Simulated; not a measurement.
# Reflection and absorption of LiF

Griceite (LiF) in the cubic space group Fm3̄m; a = 4.028 Å. The program computed the response with PBE, from independent transitions between the bands, on a mesh of 10 × 10 × 10 k-points, with Gaussian lines of 0.17 eV full width. The curves follow from the dielectric function.

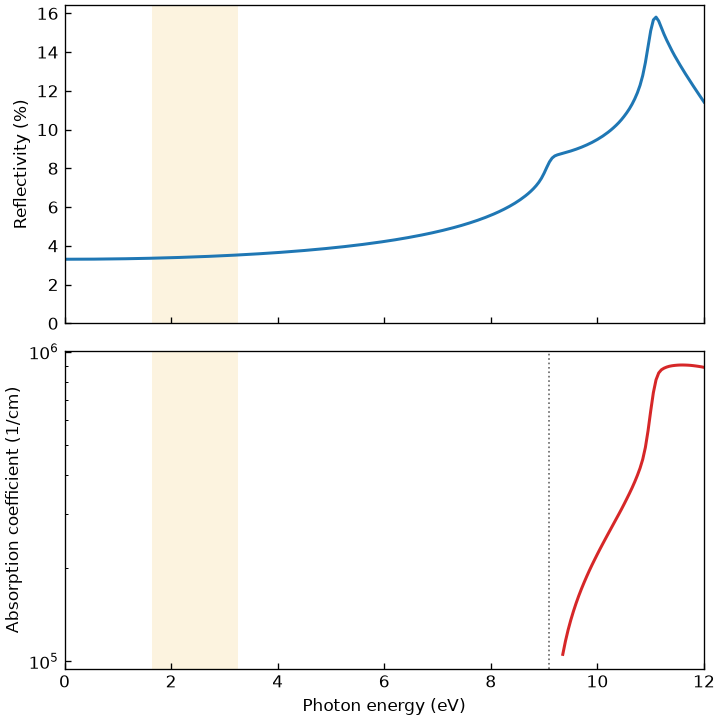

At normal incidence a surface in air reflects 3.4 % of light of 2.0 eV. In the range shown reflectivity peaks at 11.1 eV with 16 %. The dotted line marks the smallest vertical gap on the mesh, 9.09 eV. The absorption curve is drawn from 9.3 eV on, since nearer the gap the width of the lines shapes it. At 10.5 eV the coefficient is 320000 per cm, so the intensity falls to 1/e within 31.1 nm. Visible light is shaded. All of it lies below the calculated gap, so a perfect crystal would be colourless at this level.

Small bumps, above all near the onset, can be left over from the k-mesh. The attraction between electron and hole is left out; with a gap this wide it binds excitons that shape the first part of a measured spectrum. Local fields are left out too. The gap of PBE is as a rule too small: direct transitions that show just above it here may need more energy in the real crystal.

Measured cost: 1.9 s on 4 threads of Intel Xeon Platinum 8488C (Sapphire Rapids), shared host (SCF and optical response, PBE, LiF, 2 atoms, k-mesh 10×10×10, cutoff 420 eV, dense mesh 10×10×10).
